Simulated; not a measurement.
# How the lattice of ZnAu takes up heat

ZnAu, cubic, space group Pm3̄m (No. 221); a = 3.186 Å. The phonons behind the curve were computed with PBE by density-functional perturbation theory on 4 × 4 × 4 wavevectors (a plane-wave cutoff of 420 eV and 16 × 16 × 16 k-points), at the computed lattice constants.

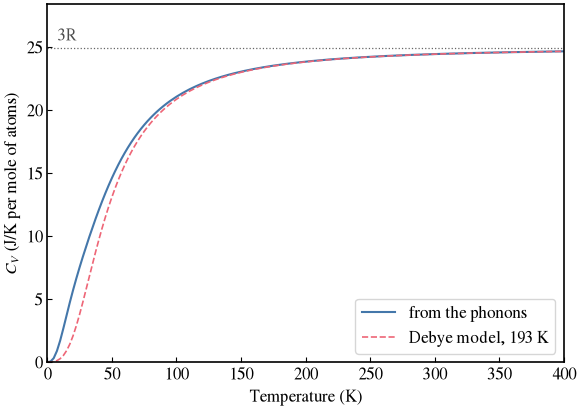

At 300 K the heat capacity is 24.4 J/K per mole of atoms, 98 % of the classical 3R = 24.9. Half of 3R is reached at 41 K and 90 % at 129 K. The highest phonon frequency is 161 cm⁻¹, which corresponds to 232 K: far below that temperature the stiffest modes are hardly excited. The dashed line is a Debye model with 193 K, taken from the second moment of the spectrum. It departs most near 22 K, where it is 3.8 J/K lower than the sum over the computed modes. The calculation is harmonic and at constant volume, so a measured heat capacity at constant pressure lies somewhat higher at high temperature.

The run (DFPT phonons, PBE, ZnAu, 2 atoms, k-mesh 16×16×16, cutoff 420 eV, q-mesh 4×4×4) took 10 min on 4 threads of Intel Xeon Platinum 8488C (Sapphire Rapids), shared host.
